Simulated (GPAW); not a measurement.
# X-ray absorption near the Pd L₃ edge of CuPd: what the core hole does

CuPd in the cubic space group Pm3̄m, a = 2.988 Å. The nearest neighbours of the Pd atom in question are eight Cu at 2.59 Å and six Pd at 2.99 Å. The Pd L₃ edge was computed with LDA in GPAW, from dipole transitions into the empty bands. Each line is drawn as a Gaussian of 2.25 eV full width that widens to 3.5 eV at 25 eV.

Both curves are for the same site and scaled to the same mean over the first 20 eV, so a change of the whole doesn't show. Each counts energy from its own Fermi level.

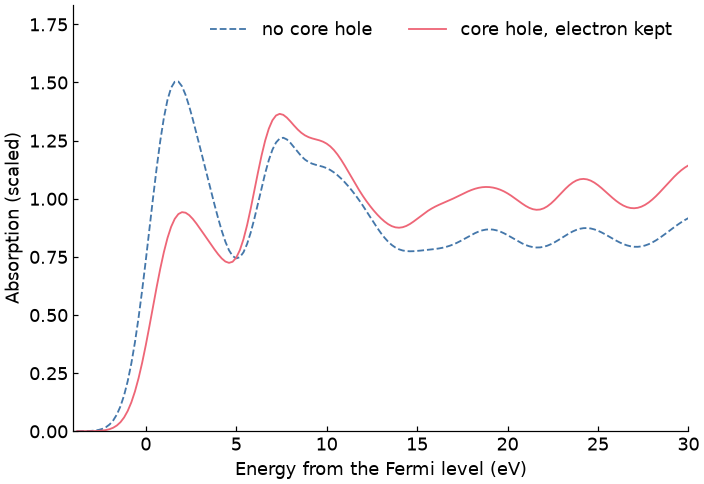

With the hole, the first 6 eV of the scaled curve hold 27 % less weight than without it. Point by point the curves differ by up to 40 % of the greatest height. In a metal the hole can pull levels below the Fermi level, where they fill and no longer absorb. Only the L₃ part is shown: the L₂ edge isn't added. With holes 6.0 Å apart the shape may not be converged with the size of the cell.

Wall times of the underlying runs (GPAW, LDA, CuPd, cutoff 430 eV), all on 4 MPI ranks of Intel Xeon Platinum 8259CL at 2.50GHz (Skylake/Cascade Lake), shared host:

| run | atoms | k-mesh | spectrum's k-mesh | empty bands | core hole | wall time |
| --- | --- | --- | --- | --- | --- | --- |
| SCF | 2 | 8×8×8 | – | – | – | 10 s |
| core-level spectrum | 2 | 11×11×11 | 9×9×9 | 24 | – | 15 s |
| core-level spectrum | 16 | 4×4×4 | 5×5×5 | 170 | XCH | 4.2 min |
